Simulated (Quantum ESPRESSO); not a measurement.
# CaS (Oldhamite): how dense a q mesh, part 2 of 3

How many wavevectors do the phonons of CaS (Oldhamite) need?

Quantum ESPRESSO 7.5; DFT LDA, scalar-relativistic, plane waves, PseudoDojo stringent norm-conserving pseudopotentials.

So far. Step 2 (A probe with smearing): A gap of 2.1 eV opens on this mesh, so the crystal is taken as an insulator; the start stands at -3.9 GPa. Step 4 (Ground state): The cell stands at -0.0030 GPa, close enough for phonons. The relaxed cell has a = 5.562 Å (conventional setting).

The database entry behind the starting cell differs from later determinations by our own check (0.1 to 0.3 % short, probably kX units), so it need not match the best structure at ambient conditions.

### Step 5. Phonons on a q mesh

Linear response treats each wavevector in the unit cell, with no supercell; the 4×4×4 mesh fixes the range of the force constants to be had.

The input, ph.in:

```
phonons
&INPUTPH
  prefix = 'x'
  outdir = './tmp'
  fildyn = 'x.dyn'
  tr2_ph = 1.0d-18
  epsil  = .true.
  ldisp  = .true.
  nq1    = 4
  nq2    = 4
  nq3    = 4
/
```

The run is started by

```bash
> OMP_NUM_THREADS=1 mpirun -n 4 ph.x -nk 4 -in ph.in > ph.out
```

Numbers of over 12 decimals in the logs are rounded to 6 here.

Output:

```text
[banners, grids, parts of the stress and lines that vanish by symmetry left out]
[banner, memory and clock lines left out]
Program PHONON v.7.5

[...]
Exchange-correlation= PW
                           (   1   4   0   0   0   0   0)
[...]
(   8 q-points):
[...]
kinetic-energy cut-off    =      72.0000  Ry
     charge density cut-off    =     288.0000  Ry
     convergence threshold     =      1.0E-18
[...]
Exchange-correlation= PW
                           (   1   4   0   0   0   0   0)
[...]
q = (   0.0000000   0.0000000   0.0000000 )
     49 Sym.Ops. (with q -> -q+G )
     G cutoff =  402.9895  (  23973 G-vectors)     FFT grid: ( 45, 45, 45)
     number of k points=    29
[...]
Mode symmetry, O_h (m-3m)  point group:
[...]
Dielectric constant
[...]
End of electric fields calculation
          Dielectric constant in cartesian axis
          (       5.424893993      -0.000000000      -0.000000000 )
          (      -0.000000000       5.424893993       0.000000000 )
          (      -0.000000000       0.000000000       5.424893993 )
          Effective charges (d Force / dE) in cartesian axis without acoustic sum rule applied (asr)
           atom    1  Ca    Mean Z*:        2.35704
      Ex  (        2.35704        0.00000        0.00000 )
      Ey  (        0.00000        2.35704       -0.00000 )
      Ez  (        0.00000       -0.00000        2.35704 )
           atom    2  S     Mean Z*:       -2.36082
      Ex  (       -2.36082        0.00000        0.00000 )
      Ey  (        0.00000       -2.36082       -0.00000 )
      Ez  (        0.00000       -0.00000       -2.36082 )
          Effective charges Sum: Mean:       -0.00378
[...]
Effective charges (d Force / dE) in cartesian axis with asr applied:
           atom    1  Ca    Mean Z*:        2.35893
[...]
atom    2  S     Mean Z*:       -2.35893
[...]
Representation #   1 modes #   1   2   3
[...]
End of self-consistent calculation
     Convergence has been achieved
     Representation #   2 modes #   4   5   6
[...]
End of self-consistent calculation
     Convergence has been achieved
[...]
Dielectric constant in cartesian axis
          (       5.424893993      -0.000000000      -0.000000000 )
          (      -0.000000000       5.424893993       0.000000000 )
          (      -0.000000000       0.000000000       5.424893993 )
          Effective charges (d Force / dE) in cartesian axis without acoustic sum rule applied (asr)
           atom    1  Ca    Mean Z*:        2.35704
      Ex  (        2.35704        0.00000        0.00000 )
      Ey  (        0.00000        2.35704       -0.00000 )
      Ez  (        0.00000       -0.00000        2.35704 )
           atom    2  S     Mean Z*:       -2.36082
      Ex  (       -2.36082        0.00000        0.00000 )
      Ey  (        0.00000       -2.36082       -0.00000 )
      Ez  (        0.00000       -0.00000       -2.36082 )
          Effective charges Sum: Mean:       -0.00378
[...]
Effective charges (d Force / dE) in cartesian axis with asr applied:
           atom    1  Ca    Mean Z*:        2.35893
[...]
atom    2  S     Mean Z*:       -2.35893
[...]
Effective charges (d P / du) in cartesian axis
[...]
q = (    0.000000000   0.000000000   0.000000000 )
[...]
freq (    1) =       0.032938 [THz] =       1.098689 [cm-1]
     freq (    2) =       0.032938 [THz] =       1.098689 [cm-1]
     freq (    3) =       0.032938 [THz] =       1.098689 [cm-1]
     freq (    4) =       7.272331 [THz] =     242.578848 [cm-1]
     freq (    5) =       7.272331 [THz] =     242.578848 [cm-1]
     freq (    6) =       7.272331 [THz] =     242.578848 [cm-1]
[...]
Mode symmetry, O_h (m-3m)  point group:
     freq (   1-   3) =          1.1  [cm-1]   --> T_1u G_15  G_4- I
     freq (   4-   6) =        242.6  [cm-1]   --> T_1u G_15  G_4- I
[...]
Mode symmetry, C_3v (3m)   point group:
[...]
Representation #   1 mode #   1
[...]
End of self-consistent calculation
     Convergence has been achieved
     Representation #   2 mode #   2
[...]
End of self-consistent calculation
     Convergence has been achieved
     Representation #   3 modes #   3   4
[...]
Convergence has been achieved
     Representation #   4 modes #   5   6
[...]
Convergence has been achieved
[...]
q = (   -0.176776695   0.176776695  -0.176776695 )
[...]
freq (    1) =       3.258000 [THz] =     108.675198 [cm-1]
     freq (    2) =       3.258000 [THz] =     108.675198 [cm-1]
     freq (    3) =       4.775930 [THz] =     159.307890 [cm-1]
     freq (    4) =       7.039216 [THz] =     234.802966 [cm-1]
     freq (    5) =       7.039216 [THz] =     234.802966 [cm-1]
     freq (    6) =      10.137451 [THz] =     338.148973 [cm-1]
[...]
Mode symmetry, C_3v (3m)   point group:
     freq (   1-   2) =        108.7  [cm-1]   --> E    L_3
     freq (   3-   3) =        159.3  [cm-1]   --> A_1  L_1
     freq (   4-   5) =        234.8  [cm-1]   --> E    L_3
     freq (   6-   6) =        338.1  [cm-1]   --> A_1  L_1
[...]
Mode symmetry, D_3d (-3m)  point group:
[...]
Representation #   1 mode #   1
[...]
Convergence has been achieved
     Representation #   2 modes #   2   3
[...]
Convergence has been achieved
     Representation #   3 mode #   4
[...]
Convergence has been achieved
     Representation #   4 modes #   5   6
[...]
Convergence has been achieved
[...]
q = (    0.353553391  -0.353553391   0.353553391 )
[...]
freq (    1) =       5.195325 [THz] =     173.297372 [cm-1]
     freq (    2) =       5.195325 [THz] =     173.297372 [cm-1]
[...]
Mode symmetry, D_3d (-3m)  point group:
     freq (   1-   2) =        173.3  [cm-1]   --> E_u  L_3'
     freq (   3-   4) =        209.2  [cm-1]   --> E_g  L_3
     freq (   5-   5) =        271.8  [cm-1]   --> A_1g L_1
     freq (   6-   6) =        284.5  [cm-1]   --> A_2u L_2'
[...]
Mode symmetry, C_4v (4mm)  point group:
[...]
Convergence has been achieved
[...]
Convergence has been achieved
[...]
Convergence has been achieved
[...]
Convergence has been achieved
[...]
q = (    0.000000000   0.353553391   0.000000000 )
[...]
Mode symmetry, C_4v (4mm)  point group:
     freq (   1-   2) =         90.1  [cm-1]   --> E    G_5 D_5
     freq (   3-   3) =        192.1  [cm-1]   --> A_1  G_1 D_1
     freq (   4-   5) =        247.8  [cm-1]   --> E    G_5 D_5
     freq (   6-   6) =        288.4  [cm-1]   --> A_1  G_1 D_1
[...]
Mode symmetry, C_s (m)     point group:
[...]
q = (    0.530330086  -0.176776695   0.530330086 )
[...]
Mode symmetry, C_s (m)     point group:
     freq (   1-   1) =        143.6  [cm-1]   --> A''
     freq (   2-   2) =        169.1  [cm-1]   --> A'
     freq (   3-   3) =        202.9  [cm-1]   --> A'
     freq (   4-   4) =        235.0  [cm-1]   --> A''
     freq (   5-   5) =        251.4  [cm-1]   --> A'
     freq (   6-   6) =        273.4  [cm-1]   --> A'
[...]
Mode symmetry, C_2v (mm2)  point group:
[...]
q = (    0.353553391   0.000000000   0.353553391 )
[...]
Mode symmetry, C_2v (mm2)  point group:
     freq (   1-   1) =        133.9  [cm-1]   --> B_2  D_4  S_4
     freq (   2-   2) =        169.8  [cm-1]   --> B_1  D_3  S_3
     freq (   3-   3) =        212.0  [cm-1]   --> B_1  D_3  S_3
     freq (   4-   4) =        227.7  [cm-1]   --> A_1  D_1  S_1
     freq (   5-   5) =        255.5  [cm-1]   --> B_2  D_4  S_4
     freq (   6-   6) =        281.9  [cm-1]   --> A_1  D_1  S_1
[...]
Mode symmetry, D_4h(4/mmm) point group:
[...]
Convergence has been achieved
[...]
Convergence has been achieved
[...]
Convergence has been achieved
[...]
Convergence has been achieved
[...]
q = (    0.000000000  -0.707106781   0.000000000 )
[...]
freq (    5) =       7.503315 [THz] =     250.283641 [cm-1]
     freq (    6) =       8.008156 [THz] =     267.123316 [cm-1]
[...]
Mode symmetry, D_4h(4/mmm) point group:
     freq (   1-   2) =        122.3  [cm-1]   --> E_u  X_5' M_5'
     freq (   3-   3) =        185.2  [cm-1]   --> A_2u X_4' M_4'
     freq (   4-   5) =        250.3  [cm-1]   --> E_u  X_5' M_5'
     freq (   6-   6) =        267.1  [cm-1]   --> A_2u X_4' M_4'
[...]
Mode symmetry, D_2d (-42m) point group:
[...]
Representation #   1 mode #   1
[...]
Convergence has been achieved
     Representation #   2 mode #   2
[...]
Convergence has been achieved
     Representation #   3 modes #   3   4
[...]
End of self-consistent calculation
     Convergence has been achieved
     Representation #   4 modes #   5   6
[...]
End of self-consistent calculation
     Convergence has been achieved
[...]
q = (   -0.353553391  -0.707106781   0.000000000 )
[...]
freq (    1) =       4.823342 [THz] =     160.889356 [cm-1]
     freq (    2) =       4.823342 [THz] =     160.889356 [cm-1]
     freq (    3) =       6.175128 [THz] =     205.980090 [cm-1]
     freq (    4) =       6.944500 [THz] =     231.643578 [cm-1]
     freq (    5) =       7.806617 [THz] =     260.400709 [cm-1]
     freq (    6) =       7.806617 [THz] =     260.400709 [cm-1]
[...]
Mode symmetry, D_2d (-42m) point group:
     freq (   1-   2) =        160.9  [cm-1]   --> E    X_5  W_3
     freq (   3-   3) =        206.0  [cm-1]   --> B_2  X_3  W_2
     freq (   4-   4) =        231.6  [cm-1]   --> A_1  X_1  W_1
     freq (   5-   6) =        260.4  [cm-1]   --> E    X_5  W_3
```

It took 46 min on 4 MPI ranks of Arm Neoverse V2, shared host.

Read from the output:

* miss of the charge sum rule: 0.003780 e
* largest acoustic frequency at the zone centre before the sum rule: 1.1 cm⁻¹
* highest optical zone-centre mode (no LO-TO term): 242.6 cm⁻¹
* lowest optical zone-centre mode: 242.6 cm⁻¹
* mean high-frequency dielectric constant: 5.425
* largest Born charge in size (third of the trace): 2.361 e
* lowest mode on the q mesh (acoustic ones at the zone centre apart): 90.11 cm⁻¹

Frequencies (cm⁻¹) at each irreducible wavevector; negative means imaginary. Frequencies by wavevector:

```csv
q (fractions),star,mode 1,mode 2,mode 3,mode 4,mode 5,mode 6
0 0 0,1,1.1,1.1,1.1,242.6,242.6,242.6
0 0 0.25,8,108.7,108.7,159.3,234.8,234.8,338.1
0 0 -0.5,4,173.3,173.3,209.2,209.2,271.8,284.5
0 0.25 0.25,6,90.11,90.11,192.1,247.8,247.8,288.4
0 0.25 -0.5,24,143.6,169.1,202.9,235.1,251.4,273.4
0 0.25 -0.25,12,133.9,169.8,212,227.7,255.5,281.9
0 -0.5 -0.5,3,122.3,122.3,185.2,250.3,250.3,267.1
0.25 -0.5 -0.25,6,160.9,160.9,206,231.6,260.4,260.4
```

Born charge (rows field, columns displacement), before the sum rule (e), principal values of the symmetric part by kind of site:

```csv
atom,atoms with these values,low,middle,high,mean
Ca1,1,2.36,2.36,2.36,2.36
S2,1,-2.36,-2.36,-2.36,-2.36
```

In full for Ca1:

```
2.36 0.00 0.00
0.00 2.36 0.00
0.00 0.00 2.36
```

High-frequency dielectric tensor:

```
5.42 0.00 0.00
0.00 5.42 0.00
0.00 0.00 5.42
```

The acoustic modes at Γ come out as far as 1.1 cm⁻¹ from zero, where they should vanish, a small numerical error; the Born charges miss their sum rule by 0.0038 e, which is good.

### Step 6. Force constants in real space

The dynamical matrices of the mesh are Fourier-transformed to force constants in real space, after the long-range dipole part is taken out.

The input, q2r.in:

```
&INPUT
  fildyn = 'x.dyn'
  zasr   = 'simple'
  flfrc  = 'x.fc'
/
```

The run is started by

```bash
> q2r.x < q2r.in > q2r.out
```

Output:

```text
[banners, grids, parts of the stress and lines that vanish by symmetry left out]
[banner, memory and clock lines left out]
Program Q2R v.7.5

  reading grid info from file x.dyn0

  reading force constants from file x.dyn1
 macroscopic fields = T
   5.42489  -0.00000  -0.00000
  -0.00000   5.42489   0.00000
[...]
na=            1
[...]
na=            2
[...]
0.00000  -2.36082  -0.00000
   0.00000  -0.00000  -2.36082
  alpha Ewald:    1.399269
  nqs=            1
 q=   0.00000000  0.00000000  0.00000000
  reading force constants from file x.dyn2
  alpha Ewald:    1.399269
  nqs=            8
 q=  -0.17677670  0.17677670 -0.17677670
[...]
reading force constants from file x.dyn7
  alpha Ewald:    1.399269
  nqs=            3
[...]
reading force constants from file x.dyn8
  alpha Ewald:    1.399269
  nqs=            6
[...]
q=  -0.70710678 -0.35355339  0.00000000
 q=  -0.00000000 -0.35355339 -0.70710678

      q-space grid ok, #points =   64

      fft-check warning: sum of imaginary terms = 2.518150E-09
```

Elapsed: 0.47 s, on 1 thread.

### Step 7. Interpolated phonon bands

From the force constants any wavevector is cheap; points of the mesh come back as solved, but for the sum rule and, in polar crystals, the LO-TO term at Γ; the rest is interpolation.

The input, matdyn.in:

```
&INPUT
  asr              = 'simple'
  flfrc            = 'x.fc'
  flfrq            = 'x.freq'
  flvec            = 'x.modes'
  q_in_band_form   = .true.
  q_in_cryst_coord = .true.
/
8
  0.0000000   0.0000000   0.0000000  12  ! GAMMA
 -0.0000000   0.5000000   0.5000000  12  ! X
 -0.0000000   0.6250000   0.3750000   1  ! U
 -0.3750000   0.3750000   0.0000000  12  ! K
  0.0000000   0.0000000   0.0000000  12  ! GAMMA
 -0.0000000   0.5000000  -0.0000000  12  ! L
 -0.2500000   0.5000000   0.2500000  12  ! W
 -0.0000000   0.5000000   0.5000000   1  ! X
```

The run is started by

```bash
> matdyn.x -in matdyn.in > matdyn.out
```

Output:

```text
[banner, memory and clock lines left out]
Program MATDYN v.7.5

 mass for atomic type   1 not given; uses mass from file x.fc
 mass for atomic type   2 not given; uses mass from file x.fc
```

It took 0.47 s on 1 thread.

Read from the output:

```
lowest frequency on the path : 0 cm⁻¹
```

Matdyn.x, sum rule simple. The phonon branches at the labelled points (cm⁻¹):

```csv
point,branch 1,branch 2,branch 3,branch 4,branch 5,branch 6
Γ,0,0,0,243,243,353
X,122,122,185,250,250,267
U,150,174,188,235,263,263
jump to K,150,174,188,235,263,263
Γ,0,0,0,243,243,353
L,173,173,209,209,272,284
W,161,161,206,232,260,260
X,122,122,185,250,250,267
```

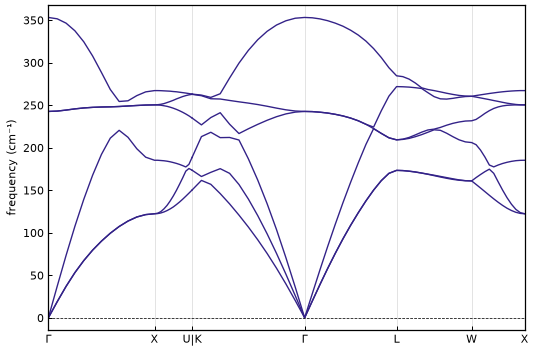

Phonon branches along the path.

All branches are real along the path.

### Step 8. Sums over the zone

Sums over the zone need many more wavevectors than were solved, so the interpolation is sampled on a dense mesh.

The input, matdyn.in:

```
&INPUT
  asr    = 'simple'
  flfrc  = 'x.fc'
  dos    = .true.
  fldos  = 'x.dos'
  nk1    = 14
  nk2    = 14
  nk3    = 14
  deltaE = 1.0
/
```

The run is started by

```bash
> matdyn.x -in matdyn.in > matdyn.out
```

Output:

```text
[banner, memory and clock lines left out]
Program MATDYN v.7.5

 mass for atomic type   1 not given; uses mass from file x.fc
 mass for atomic type   2 not given; uses mass from file x.fc
```

The job ended after 2.4 s (1 thread).

Read from the output:

```
share of modes beyond 3i cm⁻¹ on the dense interpolated mesh : 0
zero-point energy per atom                                   : 38.68 meV
heat capacity at 300 K                                       : 22.86 J/(mol atoms K)
vibrational entropy at 300 K                                 : 27.27 J/(mol atoms K)
```

The phonon density of states has structure finer than the step of the table below, so its rows give means over 20 cm⁻¹, whole bins alone (the curve runs from 0 to 354 cm⁻¹). Peaks (cm⁻¹: height): total 158.0: 0.0392, 172.0: 0.0694, 212.0: 0.0789, 248.0: 0.0730, 258.0: 0.0668, 264.0: 0.0758; Ca 172.0: 0.0586, 212.0: 0.0225, 248.0: 0.0292, 258.0: 0.0291, 264.0: 0.0197; S 170.0: 0.0133, 212.0: 0.0564, 248.0: 0.0438, 258.0: 0.0377, 264.0: 0.0561.

Tetrahedra. The phonon density of states by wavenumber; means over each step; values in 1/cm⁻¹/cell:

```csv
wavenumber (cm⁻¹),total,Ca,S
20,6.8e-5,3.8e-5,3.0e-5
40,6.7e-4,3.7e-4,2.9e-4
60,0.00187,0.00106,8.1e-4
80,0.00413,0.00238,0.00174
100,0.00822,0.00489,0.00333
120,0.0163,0.0101,0.00625
140,0.0247,0.0161,0.00855
160,0.0343,0.0253,0.00894
180,0.0207,0.0165,0.00424
200,0.0196,0.0111,0.00849
220,0.0342,0.0103,0.0239
240,0.0556,0.0215,0.0341
260,0.0488,0.0171,0.0317
280,0.0135,0.00537,0.00811
300,0.00795,0.00371,0.00424
320,0.00554,0.00256,0.00298
340,0.00329,0.00149,0.00180
```

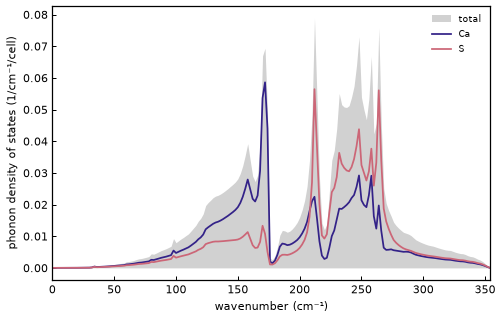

Phonon density of states against wavenumber.

Harmonic thermodynamic functions per atom, summed over the density of states scaled to three modes an atom; melting is ignored. Thermodynamic functions:

```csv
T (K),F_vib (meV/atom),S (J/mol-atom/K),C_V (J/mol-atom/K)
0,38.68,0,0
50,38.54,1.176,3.597
100,36.64,6.582,12.68
200,23.46,18.41,20.59
300,-0.45,27.27,22.86
400,-32.33,33.98,23.73
500,-70.42,39.33,24.16
600,-113.5,43.76,24.39
700,-160.9,47.53,24.54
800,-211.9,50.81,24.63
900,-266.1,53.72,24.7
1000,-323.1,56.32,24.74
```

At 300 K the heat capacity has reached 92 % of the Dulong-Petit value.

### Step 9. Zone-centre analysis

A rigid shift of the crystal must cost nothing, but grids and finite bases break this; the acoustic sum rule is imposed before the matrix is diagonalised again. With Born charges the intensities follow, and the static dielectric tensor.

The input, dynmat.in:

```
&INPUT
  fildyn = 'x.dyn1'
  asr    = 'simple'
  fileig = 'dynmat.eig'
  lperm  = .true.
/
```

The run is started by

```bash
> dynmat.x -in dynmat.in > dynmat.out
```

Output:

```text
[banner, memory and clock lines left out]
Program DYNMAT v.7.5

     Reading Dynamical Matrix from file x.dyn1
     ...Force constants read
     ...epsilon and Z* read
     A direction for q was not specified:TO-LO splitting will be absent

     Polarizability (A^3 units)
     multiply by 0.404046 for Clausius-Mossotti correction
        15.148616   -0.000000   -0.000000
        -0.000000   15.148616    0.000000
        -0.000000    0.000000   15.148616

     IR activities are in (D/A)^2/amu units

# mode   [cm-1]    [THz]      IR
    1      0.00    0.0000    0.0000
    2      0.00    0.0000    0.0000
    3      0.00    0.0000    0.0000
    4    242.58    7.2723    7.2076
    5    242.58    7.2723    7.2076
    6    242.58    7.2723    7.2076

Electronic dielectric permittivity tensor (relative, adimensional)
         5.424894   -0.000000   -0.000000
        -0.000000    5.424894    0.000000
        -0.000000    0.000000    5.424894

 ... with zone-center polar mode contributions
        11.497389    0.000000    0.000000
         0.000000   11.497389    0.000000
         0.000000    0.000000   11.497389
```

It took 0.45 s on 1 thread.

This step gave:

```yaml
mean_static_dielectric_constant: 11.50
```

Unit eigenvectors of the mass-weighted matrix after the sum rule; no LO-TO term. Modes at Γ, with each element's share of the kinetic energy:

```csv
mode,frequency (cm⁻¹),symmetry,Ca %,S %
1,0.0,acoustic,56,44
2,0.0,acoustic,56,44
3,0.0,acoustic,56,44
4,242.6,T1u,44,56
5,242.6,T1u,44,56
6,242.6,T1u,44,56
```

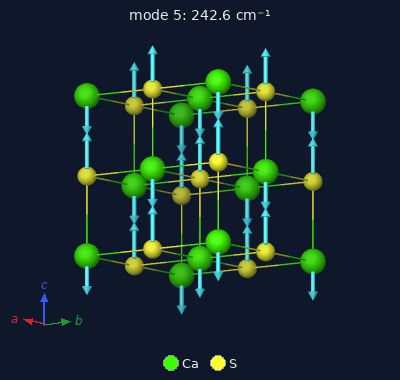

Displacement patterns of mode 5 at Γ; arrows are exaggerated. Some periodic images of atoms are drawn too.

Degenerate modes summed, no LO-TO term. Lines of the infrared spectrum (strongest = 100):

```csv
position (cm⁻¹),lines merged,label,"IR intensity, relative"
243,3,T1u,100
```

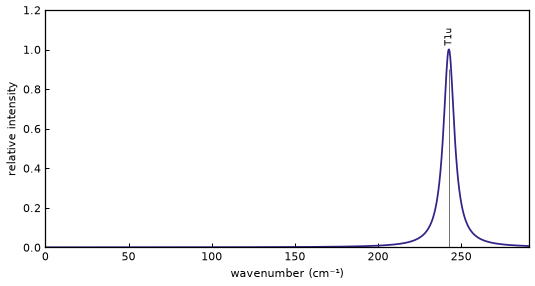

The infrared spectrum, broadened with Lorentzians of width 8 cm⁻¹; bars mark the lines.

Static dielectric tensor (ions relaxed, fixed cell):

```
11.50  0.00  0.00
 0.00 11.50  0.00
 0.00  0.00 11.50
```

The rule moves no optical mode by more than 0.1 cm⁻¹.

### Step 10. The LO-TO splitting (1 0 0)

A longitudinal polar mode sets up a macroscopic field that stiffens it; the term hangs on the direction from which q goes to zero.

The input, dynmat.in:

```
&INPUT
  fildyn = 'x.dyn1'
  asr    = 'simple'
  fileig = 'dynmat.eig'
  q(1)   = 1.0
  q(2)   = 0.0
  q(3)   = 0.0
/
```

The run is started by

```bash
> dynmat.x -in dynmat.in > dynmat.out
```

Output:

```text
[banner, memory and clock lines left out]
Program DYNMAT v.7.5

     Reading Dynamical Matrix from file x.dyn1
     ...Force constants read
     ...epsilon and Z* read

     Polarizability (A^3 units)
     multiply by 0.404046 for Clausius-Mossotti correction
        15.148616   -0.000000   -0.000000
        -0.000000   15.148616    0.000000
        -0.000000    0.000000   15.148616

     IR activities are in (D/A)^2/amu units

# mode   [cm-1]    [THz]      IR
    1     -0.00   -0.0000    0.0000
    2      0.00    0.0000    0.0000
    3      0.00    0.0000    0.0000
    4    242.58    7.2723    7.2076
    5    242.58    7.2723    7.2076
    6    353.15   10.5870    7.2076
```

Run time: 0.45 s. Hardware: 1 thread.

Read from the output:

```
highest mode moved by the LO-TO term : 353.1 cm⁻¹
```

Zone-centre frequencies as printed; negative means imaginary. Modes:

```csv
mode,frequency (cm⁻¹)
1,0
2,0
3,0
4,242.6
5,242.6
6,353.1
```

The field moves one mode, from 243 to 353 cm⁻¹; the others stay.

[end of part 2 of 3]

[Host names and launcher messages were left out of these logs when they were recorded.]

[Logs are printed without paths, hosts, clocks, repeated set-up lines and the standing remarks that a program may print on its own settings, such as how far it seeks lower states.]

[Hosts, paths, dates, database ids (printed as entryN), source tags and the programs' standing remarks are cut or masked in the printed files.]
